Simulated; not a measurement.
# GaN (P6_3mc): Mg_i (void), q = +1, part 2 of 2

Aim: the structure, spin and electronic states of Mg_i (void) in GaN (P6_3mc) with charge +1. The model is a cell of 72 host atoms with 1 Mg put in.

Plane-wave PAW DFT, r2SCAN; relaxation and single points of a defect supercell at fixed charge in a uniform background.

So far: Set-up; Relaxation, r2SCAN.

### Step 2. Relaxation, r2SCAN (continued)

Level of this step: plane-wave PAW DFT, r2SCAN; relaxation of all atoms of a defect supercell at fixed charge in a uniform background; PAW set soft_1.

Relaxation path:

| step | energy less that of the first step (eV) | largest force component (eV/Å) |
| --- | --- | --- |
| 1 | 0.0000 | 6.3147 |
| 2 | -3.9235 | 2.2785 |
| 3 | -4.7227 | 0.4168 |
| 4 | -4.7944 | 0.1871 |
| 5 | -4.7981 | 0.0184 |
| 6 | -4.7981 | 0.0185 |

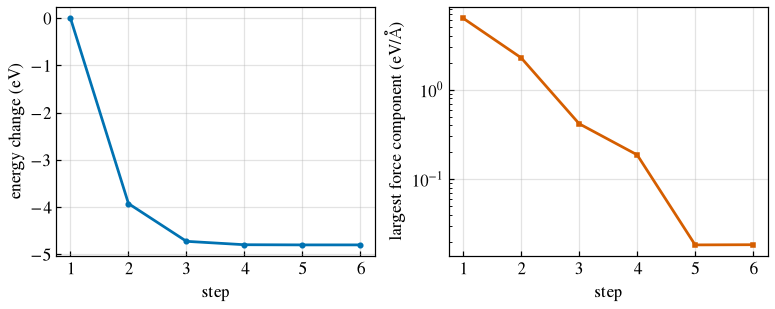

Energy and largest force along the relaxation.

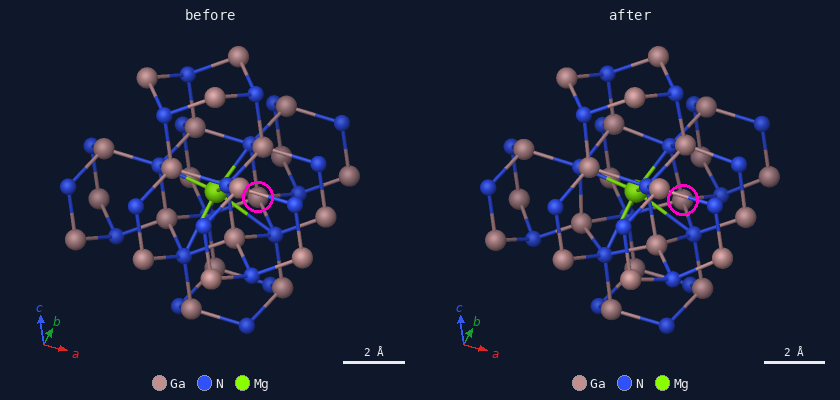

Before and after: the atoms that start within 5 Å of the centre. Ga70, which moves most, is ringed if it is among them.

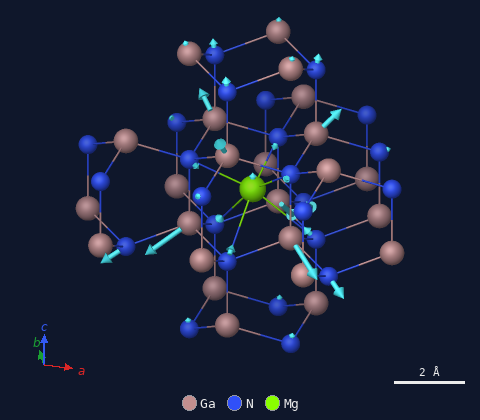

Displacements in the relaxation from the typed sites near the centre, exaggerated, the mean shift taken out; the longest in the cell stands for 0.25 Å.

The atoms that moved most (Å, from the sites as typed, ahead of the random displacement, the mean shift of all atoms taken out):

| atom | dx | dy | dz | length |
| --- | --- | --- | --- | --- |
| Ga70 | -0.002 | 0.202 | -0.147 | 0.250 |
| Ga38 | -0.177 | -0.098 | -0.146 | 0.250 |
| Ga62 | 0.175 | -0.099 | -0.144 | 0.248 |
| Ga33 | 0.000 | -0.103 | 0.103 | 0.146 |
| Ga65 | 0.090 | 0.050 | 0.103 | 0.145 |
| Ga41 | -0.089 | 0.051 | 0.102 | 0.144 |
| N55 | 0.002 | 0.108 | -0.069 | 0.128 |
| N15 | -0.092 | -0.055 | -0.069 | 0.127 |

The largest force component ends at 0.0185 eV/Å, within the tolerance of 0.02 eV/Å. The energy fell by 4.80 eV, counted from the randomly displaced start.

Neighbours of Mg73 at the end:

| atom | distance (Å) |
| --- | --- |
| N60 | 2.028 |
| N68 | 2.029 |
| N36 | 2.030 |
| Ga62 | 2.344 |
| Ga38 | 2.347 |
| Ga70 | 2.348 |
| N39 | 2.408 |
| N71 | 2.410 |
| N47 | 2.416 |

### Step 3. Single point on the relaxed structure

Defect states can disperse in a cell of this size, so the energy is taken again at a 2×2×2 shifted mesh, on the relaxed structure. This run also reports how far each state near the gap is spread, and the spin density at the nuclei.

The sampling is now a 2×2×2 shifted mesh.

qp1_M1.point/input.yaml reads:

```yaml
crystal:
  checkpoint: "../qp1_M1.relax.run"
  host: checkpoint
total_charge: 1
basis:
  ecutwfc: 500
  xc_grid: 2
hamiltonian:
  xc: r2scan
  pseudopotentials: { kind: paw, paw: { folder: soft_1 } }
kpoints:
  mp_grid: { grid: [2, 2, 2], shift: [0.5, 0.5, 0.5] }
magnetization:
  spin_polarized: true
  initial_magnetization: 1
  spin_locking: { lock_magnetization: hard }
scf:
  occupations: { method: fermi_dirac, width: 0.01 }
  max_iter: 80
output:
  forces: true
  eigenvalues: true
  charged_corrections:
    epsilon: [5.83, 5.83, 6.02]
    static_epsilon: [10.1, 10.1, 11.19]
    defect_position: [0.666667, 0.666667, 0.09375]
  eigenstates: { localisation: true }
  populations: true
  efg: {}
checkpoint:
  read: "../qp1_M1.relax.run"
  write: "../qp1_M1.point.run"
  compress: false
  write_wavefunctions: false
  write_every: 100000
```

Run with:

```console
$ dft run input.yaml --threads 4 --pin off --max-ram 15073MiB --backend cpu --events-out ev --progress --plain --runs-dir out
```

Numbers of over 12 decimals in the logs are rounded to 6 here.

What it wrote:

```text
[...]
crystal.checkpoint: the structure is that of <dir>, a `relax` run, at its step 6: its result, under r2scan at a charge of 1 e; 73 atoms read, 0 with a starting moment; crystal.structure_sha256 for this input is
[...]
Crystal: 73 atoms, lattice volume = 818.845 Å³
Basis set: ecut = 500 eV, 20899 PW (Γ), exchange–correlation on 144×144×160 points (8 copies of the dense FFT grid, shifted against one another)
Bands: 402, of which v1, the nominal top of the filled ones, is band 329 counted from 1 (328 counted from 0)
Symmetry: 1 space group operations
[...]
k-points: 4 of 8 (time reversal used)
[...]
Stability of the state it starts from, as read at its close in the collinear treatment: not read, because the mixer in use, unlike msr1, does not test its closes by its own steps (another_mixer); its run was given moments
Starting moments: Σ|m| = 1 μB on 73 of 73 sites; this step starts from the density that it was given
[...]
SCF iter   9: F=-152283.138456 eV  HF=-152283.138456 eV  |F-HF|=2.95e-8  |Δ(HF+E_count)|=   1.55e-8  Δρ=2.12e-6 (↑2.12e-6 ↓2.10e-6)  dr2=7.27e-8  dr2_τ=4.67e-10  dr2_m=6.31e-10  M=1.000 μB ∫|m|=1.092 μB  ethr=1.52e-11  ⟨swp⟩=3.5  Hψ=8876  notcnv=0
SCF 1 converged in 9 iterations: F = -152283.138456 eV  dr2 = 7.27e-8
[...]
this state was not tested for a lower state beside it, because the mixer in use, unlike msr1, does not test its closes by its own steps (another_mixer; see scf.mixing.algorithm and scf.lower_state_search)
SCF converged after 9 iterations
Magnetization: 1.0000 μB (329.0000 up, 328.0000 down)
Absolute magnetization: 1.0455 μB (∫|ρ↑−ρ↓|, with the PAW one-centre terms)
[...]
Per-site moments (μB) at R_I (Å): [(0.00149023, 0.798923), (0.00123369, 0.799109), (0.012337, 0.799109), [... 70 left out ...]
Free energy (F): -152283.138456 eV
[...]
Internal energy: -152283.138456 eV  (E = F + TS)
E sigma→0 (E₀):  -152283.138456 eV
Fermi energy:    13.121849 (↑ 13.744699, ↓ 11.215956) eV
[...]
--- Forces (eV/Å), atoms counted from 1 ---
  atom   1  Ga    -0.01652957     0.01203534     0.00351847
  atom   2  Ga     0.01645904    -0.01013153     0.00467628
  [... 33 atoms left out ...]
  atom  36  N      0.06885476     0.01883723    -0.03347603
  [... 1 atom left out ...]
  atom  38  Ga     0.03218207     0.00334518     0.01600103
  atom  39  N     -0.01173832     0.00579909    -0.00835224
  [... 7 atoms left out ...]
  atom  47  N      0.02711253    -0.01109271     0.01168637
  [... 12 atoms left out ...]
  atom  60  N     -0.03171949     0.01760229    -0.03267233
  [... 1 atom left out ...]
  atom  62  Ga     0.00744596    -0.01406601     0.00599938
  [... 5 atoms left out ...]
  atom  68  N      0.01432017    -0.04872989    -0.03012988
  [... 1 atom left out ...]
  atom  70  Ga     0.00697334    -0.02057412     0.02758893
  atom  71  N     -0.01695910     0.00720529    -0.00757219
  [... 1 atom left out ...]
  atom  73  Mg    -0.02304471     0.01131164     0.00275940
  max |Σ_I F_I| component: 5.25e-3 eV/Å
--- PAW observables at the nuclei: V_zz in 10²¹ V/m², potentials from the cell's mean, atoms counted from 1 ---
  [... 70 lines on atoms farther from the defect left out ...]
  atom  36  N  V_zz =    -0.918718   η = 0.9794   by run symmetry: allowed
            electrostatic potential = -517.877880 V   contact ρ = 1413.257869 e/Å³   contact ρ_s (e/Å³): all electrons +0.771573, valence +0.754098
  [... 2 lines on atoms farther from the defect left out ...]
  atom  38  Ga V_zz =   -12.082516   η = 0.4429   by run symmetry: allowed
[...]
atom  39  N  V_zz =    +1.285291   η = 0.6075   by run symmetry: allowed
[...]
atom  47  N  V_zz =    +1.226968   η = 0.6497   by run symmetry: allowed
[...]
atom  60  N  V_zz =    +0.937309   η = 0.8909   by run symmetry: allowed
[...]
atom  62  Ga V_zz =   -11.936023   η = 0.4614   by run symmetry: allowed
[...]
atom  68  N  V_zz =    -0.922931   η = 0.9666   by run symmetry: allowed
[...]
atom  70  Ga V_zz =   -12.058028   η = 0.4524   by run symmetry: allowed
[...]
atom  71  N  V_zz =    +1.286788   η = 0.6019   by run symmetry: allowed
[...]
atom  73  Mg V_zz =    +1.332824   η = 0.0184   by run symmetry: allowed
[...]
F Makov-Payne    = n/a  (the rows are of the electrons' constant alone; dft place-levels tells what screens the charge)
[...]
--- Band table (eV; the first three rows and the last of 8) ---
[...]
[... further k-points left out ...]
--- Löwdin populations: 73 sites ---
  site symbol       q [e]    m [muB]
     0     Ga     12.1449     0.0089
     1     Ga     12.1443     0.0072
  [... 33 atoms left out ...]
    35      N      5.9152     0.0211
  [... 1 atom left out ...]
    37     Ga     12.2671     0.0169
    38      N      5.8523     0.0214
  [... 7 atoms left out ...]
    46      N      5.8514     0.0220
  [... 12 atoms left out ...]
    59      N      5.9156     0.0215
  [... 1 atom left out ...]
    61     Ga     12.2680     0.0178
  [... 5 atoms left out ...]
    67      N      5.9156     0.0211
  [... 1 atom left out ...]
    69     Ga     12.2671     0.0169
    70      N      5.8520     0.0215
  [... 1 atom left out ...]
    72     Mg      8.2721     0.0082
  spilling = 0.001823 (of n_electrons = 657.000000)
```

Elapsed: 7 min, on 4 threads of Arm Neoverse V1, shared host; peak memory 8.1 GiB; 26 min of CPU time.

The column dr2 measures how far the density is from self-consistency, as an energy; F and HF (Harris–Foulkes) agree once it is small.

Under r2SCAN at a 2×2×2 shifted mesh the largest force component on this structure is 0.07 eV/Å.

From eigenstates.tsv, first k-point; energies on the run's zero. The participation number counts the atoms that a state is spread over, of 73; bands count from 0.

| spin | band | energy (eV) | occupation | participation | largest share on | share |
| --- | --- | --- | --- | --- | --- | --- |
| down | 322 | 9.027 | 1.00 | 40.4 | N51 | 0.05 |
| down | 323 | 9.072 | 1.00 | 41.8 | N59 | 0.05 |
| down | 324 | 9.094 | 1.00 | 45.8 | N64 | 0.04 |
| down | 325 | 9.130 | 1.00 | 41.6 | N59 | 0.04 |
| down | 326 | 9.342 | 1.00 | 45.8 | N3 | 0.03 |
| down | 327 | 9.395 | 1.00 | 41.7 | N3 | 0.04 |
| down | 328 | 13.458 | 0.00 | 66.8 | N63 | 0.02 |
| down | 329 | 14.185 | 0.00 | 55.2 | Ga38 | 0.03 |
| down | 330 | 14.275 | 0.00 | 60.1 | N60 | 0.03 |
| down | 331 | 14.463 | 0.00 | 61.0 | Ga33 | 0.03 |
| down | 332 | 14.538 | 0.00 | 65.9 | Ga62 | 0.03 |
| up | 323 | 9.044 | 1.00 | 41.5 | N59 | 0.05 |
| up | 324 | 9.067 | 1.00 | 45.6 | N64 | 0.04 |
| up | 325 | 9.103 | 1.00 | 41.5 | N59 | 0.04 |
| up | 326 | 9.315 | 1.00 | 45.6 | N3 | 0.04 |
| up | 327 | 9.369 | 1.00 | 41.4 | N3 | 0.04 |
| up | 328 | 13.396 | 1.00 | 66.1 | N63 | 0.02 |
| up | 329 | 14.123 | 0.00 | 54.7 | Ga38 | 0.04 |
| up | 330 | 14.220 | 0.00 | 59.7 | N60 | 0.03 |
| up | 331 | 14.415 | 0.00 | 60.2 | Ga33 | 0.03 |
| up | 332 | 14.493 | 0.00 | 65.5 | Ga62 | 0.03 |
| up | 333 | 14.598 | 0.00 | 65.3 | N47 | 0.03 |

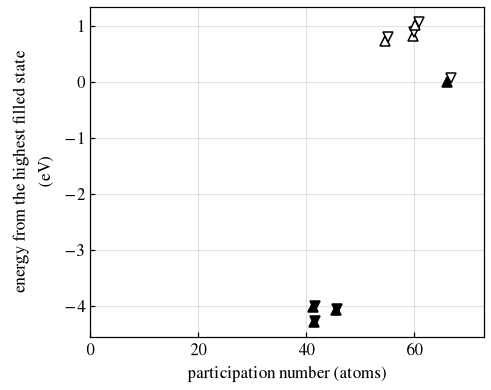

States next to the filling edge at the first k-point: energy against spread. Filled marks are occupied, open marks empty; triangles up and down are the spins.

Löwdin populations of the atoms near the centre, and their excess over far atoms of the same element, which can also hold differences between inequivalent host sites (the log counts sites from 0):

| atom | distance from the centre (Å) | electrons | excess |
| --- | --- | --- | --- |
| Mg73 | 0.03 | 8.272 | - |
| N36 | 2.04 | 5.915 | 0.101 |
| N60 | 2.04 | 5.916 | 0.102 |
| N68 | 2.04 | 5.916 | 0.102 |
| Ga38 | 2.33 | 12.267 | 0.125 |
| Ga62 | 2.33 | 12.268 | 0.126 |
| Ga70 | 2.34 | 12.267 | 0.125 |
| N39 | 2.39 | 5.852 | 0.038 |

The atoms' spheres hold 0.60 of the 1 μB, none over 0.02 μB.

Contact couplings A = (2/3) μ0 ge μB gN μN ρs / (2S h), for each element's most abundant magnetic isotope:

| atom | isotope | distance from the centre (Å) | contact spin density (e/Å³) | A (MHz) |
| --- | --- | --- | --- | --- |
| Ga62 | 69Ga | 2.33 | 1.46 | 233.1 |
| Ga70 | 69Ga | 2.34 | 1.44 | 229.6 |
| Ga38 | 69Ga | 2.33 | 1.44 | 229.0 |
| Ga33 | 69Ga | 2.58 | 1.05 | 167.5 |
| Ga65 | 69Ga | 2.59 | 1.05 | 166.7 |
| Ga41 | 69Ga | 2.59 | 1.03 | 164.9 |
| Ga46 | 69Ga | 3.81 | 0.731 | 116.5 |
| Ga57 | 69Ga | 4.01 | 0.726 | 115.8 |
| Ga9 | 69Ga | 4.01 | 0.710 | 113.2 |
| Ga49 | 69Ga | 4.01 | 0.710 | 113.2 |

From the caveats of place-levels on the r2SCAN run of this state at a 2×2×2 shifted mesh, each cut to its opening words:

- charge +1 (1 μB): it parts from the run at its places by a charge that spreads by about 3.1 Å along one vector (1.4 Å or more is wide), by its potential at epsilon [5.83, 5.83, [...]
- charge +1 (1 μB): a band-filling correction moves a carrier to the host's band edge, which changes its energy by -0.530 eV
- charge +1 (1 μB): its alignment with the host at atomic sites is doubtful: the mean over the far sites moves by -0.0586 eV from their farther parts to their nearer, more than [...]
- charge +1 (1 μB): its displacements don't fall off away from the defect: farther atoms stand 0.026 Å off the host's places
- charge +1 (1 μB): its moments are held at its close (magnetization.spin_locking), by a field of 0.275 eV a Bohr magneton, and its energy and levels are of the state that this [...]
- charge +1 (1 μB): flagged: stability check not made

### Step 4. Results

```
charge                                                                 : +1
total moment                                                           : 1.00 μB, locked in the input
energy gained in the first finished relaxation of this state as set up : 4.80 eV, from the start as set up
largest displacement from the places given at the start                : 0.25 Å
neighbours of Mg73                                                     : N 2.03, N 2.03, N 2.03, Ga 2.34, Ga 2.35, Ga 2.35 Å
states at the filling edge                                             : highest filled above lowest empty
```

At charge +1 the cell relaxes by 4.80 eV from its start (a figure that depends in part on that start) in its first finished relaxation; after the last one (r2SCAN) atoms stand up to 0.25 Å from the places given at the start. place-levels (r2SCAN) holds charge +1 at 1 μB, and puts (+2/+1) at 2.37 eV (with band filling) (no change of the lowest state) and (+1/0) at 2.36 eV (with band filling) (no change of the lowest state) above the valence top, with a gap of 2.35 eV. The energy fell by 4.798 eV from the randomly displaced start; against the sites as typed, Ga70 ends farthest off, by 0.25 Å, once the mean shift is taken out. Against a neutral run at the same places, place-levels reads the difference in charge as wide (3.13 Å where it is widest against the cell, wide from 1.43 Å); the carrier so read can be that of either run. Under r2SCAN at a 2×2×2 shifted mesh, the highest filled level lies above the lowest empty one, over k-points or spin channels, under a smearing of 0.01 eV. Under r2SCAN at a 2×2×2 shifted mesh, the place-levels run that reads this state adds a band-filling term of -0.53 eV, which it does where it finds carriers beyond a band edge of the host. Under r2SCAN the spin or a carrier reads as spread out; as far as it is, those hyperfine couplings shrink as the cell grows and aren't those of a centre alone. Keep in mind: r2SCAN makes the gap too small and tends to spread out bound carriers.

[Logs are printed without paths, hosts, clocks, repeated set-up lines and the standing remarks that a program may print on its own settings, such as how far it seeks lower states.]

[Hosts, paths, dates, database ids (printed as entryN), source tags and the programs' standing remarks are cut or masked in the printed files.]

[A defect's name tells the site on which it was built; relaxed atoms can leave that site.]

[For some hosts the program warned that the k-mesh of the response run may be too coarse for force constants and the static dielectric constant; such warnings are not shown here.]
